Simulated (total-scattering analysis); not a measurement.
# Disordered C: structure factor

600 atoms of disordered C at 4200 K were simulated by classical molecular dynamics, LCBOP (Los and Fasolino, Phys. Rev. B 68, 024107 (2003)). The density is 1.61 g/cm³, the mean pressure −4.5 GPa at fixed volume. All curves are averages over 3.1 ps. How it was made: 600 atoms placed at random at 1.61 g/cm³, melted at 5500 K for 4 ps, cooled at 400 K/ps.

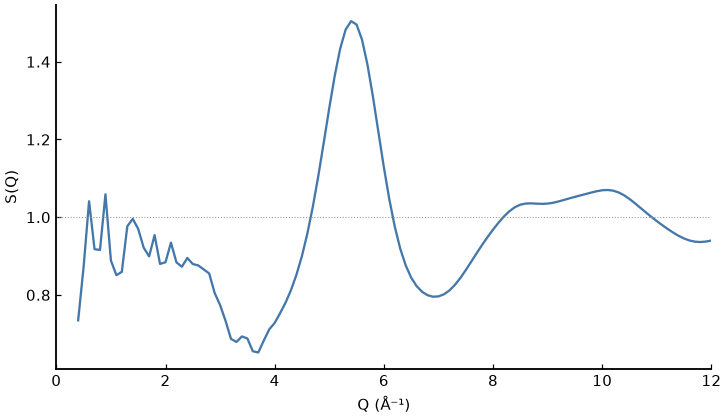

S(Q) has its highest peak at Q = 5.42 Å⁻¹, where it reaches about 1.5. With a single element every pair has the same weight, so X-rays and neutrons give the same S(Q). The nearest neighbours lie 1.43 Å apart. A smaller peak comes before it, at 1.4 Å⁻¹. Another peak follows at 10.1 Å⁻¹.

Run time: 3.3 min on 1 thread of Arm Neoverse V1, shared host (LAMMPS, dynamics of 55116 steps in all, C, 600 atoms).
